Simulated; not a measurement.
## C₃H₄Si: single-point calculation

The run: single-point calculation of C₃H₄Si. Method and program: RKS PBE-D4/def2-TZVPP.

The geometry comes from this level: PBE0-D4/def2-TZVP.

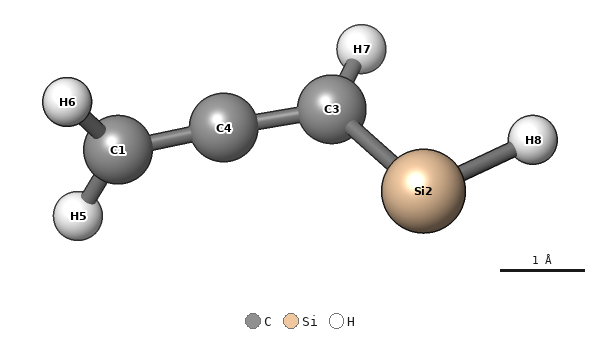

Figure 1. The input geometry (ball-and-stick view, seen at a tilt; atoms are numbered from 1 in the order of the input). Bond lengths as drawn: C–C 1.30 to 1.31 Å, C–H 1.08 to 1.09 Å, C–Si 1.87 Å and H–Si 1.53 Å.

## Input
```yaml
crystal:
  periodic: [false, false, false]
  atoms:
    - {symbol: C, position_ang: [-1.023225, 1.418997, 0.056893]}
    - {symbol: Si, position_ang: [0.037641, -2.205230, -0.233595]}
    - {symbol: C, position_ang: [0.753013, -0.489237, -0.006099]}
    - {symbol: C, position_ang: [-0.112089, 0.495395, 0.030168]}
    - {symbol: H, position_ang: [-1.342220, 1.913379, -0.854029]}
    - {symbol: H, position_ang: [-1.480237, 1.723752, 0.991890]}
    - {symbol: H, position_ang: [1.812164, -0.261536, 0.096604]}
    - {symbol: H, position_ang: [1.398631, -2.906970, -0.200501]}
basis:
  gaussian: {orbitals: def2-TZVPP}
hamiltonian: {xc: pbe, dispersion: d4}
```

Run as:
```bash
dft run in.yaml --threads 2 --pin off --events-out ev --progress --plain --max-ram 4352MiB
```

## The program's output
```
Functional definition: PBE
  name "PBE"
  cite "Perdew, Burke & Ernzerhof, Phys. Rev. Lett. 77, 3865 (1996) doi:10.1103/PhysRevLett.77.3865"
  parent pbe
  parameter kappa = 0.804
  parameter beta = 0.06672455060314922
  exchange = pbe_x(kappa = kappa, mu = beta*pi^2/3)
  correlation = pbe_c(beta = beta)
1064 factors; their error is unknown
mean field evaluation 1: about -11032.3607 eV, gradient 6.6e1 eV
mean field evaluation 2: about -10990.1874 eV, gradient 1.2e2 eV
mean field evaluation 4: about -11042.7923 eV, gradient 1.8e1 eV
mean field evaluation 8: about -11043.5557 eV, gradient 1.3e-1 eV
mean field evaluation 16: about -11043.5235 eV, gradient 6.1e-4 eV
mean field -11043.52350545 eV, -405.8420032561 hartree, gradient 4.1e-5 eV, S^2 0.000000; 0 other end points of the search recorded, 0 dependent functions left out
reference -11043.52354439 eV, -405.8420046874 hartree; 18, 18 occupied and 173, 173 virtual orbitals, 1064 factors
Total energy: -11043.68701549 eV, -405.8480121395 hartree
```

## Summary

| quantity | value |
| --- | --- |
| outcome | converged |
| total energy | −11043.6870 eV |
| mean-field energy | −11043.5235 eV |
| dispersion energy | −0.1635 eV |
| SCF solution under orbital rotations | stable |
| hardware | 2 threads of Arm Neoverse V2, 95 GiB of memory available, shared host |
| wall time | 1.8 s (CPU time 3.3 s) |
| peak memory | 0.19 GiB |
